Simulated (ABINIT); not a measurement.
C

```yaml
crystal:
  lattice:
    - [2.49688, 0.00000, 0.00000]
    - [-1.24844, 2.16236, 0.00000]
    - [0.00000, 0.00000, 4.11860]
  atoms:
    - { symbol: C, position: [0.66667, 0.33333, 0.93750] }
    - { symbol: C, position: [0.33333, 0.66667, 0.43750] }
    - { symbol: C, position: [0.66667, 0.33333, 0.56250] }
    - { symbol: C, position: [0.33333, 0.66667, 0.06250] }
```

Space group P6₃/mmc; computed pressure about 12 GPa in this cell.

The calculation used ABINIT, Kohn-Sham DFT of a periodic cell, PBE, JTH PAW PBE v2.0.

Question: What can the converged valence pseudo-density tell about the bonding?

Answer: C–C (1.54 Å): the density is about 1.6 e/Å³ at the midpoint.

Question: Metal or insulator at this level of theory?

Answer: It is gapped, with a Kohn–Sham gap of 3.3 eV on the k-point mesh (the band edges may lie off the mesh, which would make the gap smaller).

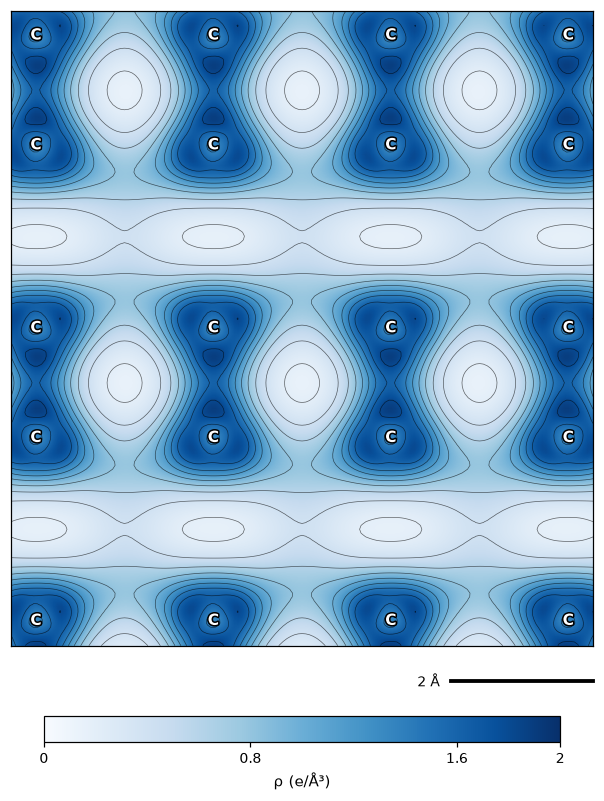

Computed valence pseudo-density on the (010) plane of the conventional cell. Atoms just off the plane (C, 0.7 Å away) can leave unmarked features too.

Time and hardware: a run of the PBE single point behind this (4 atoms in its input) needed 12 s (wall time) on one thread of Arm Neoverse V2. The command was `abinit run.abi > log 2>&1`. The host was shared, so the time is rough.
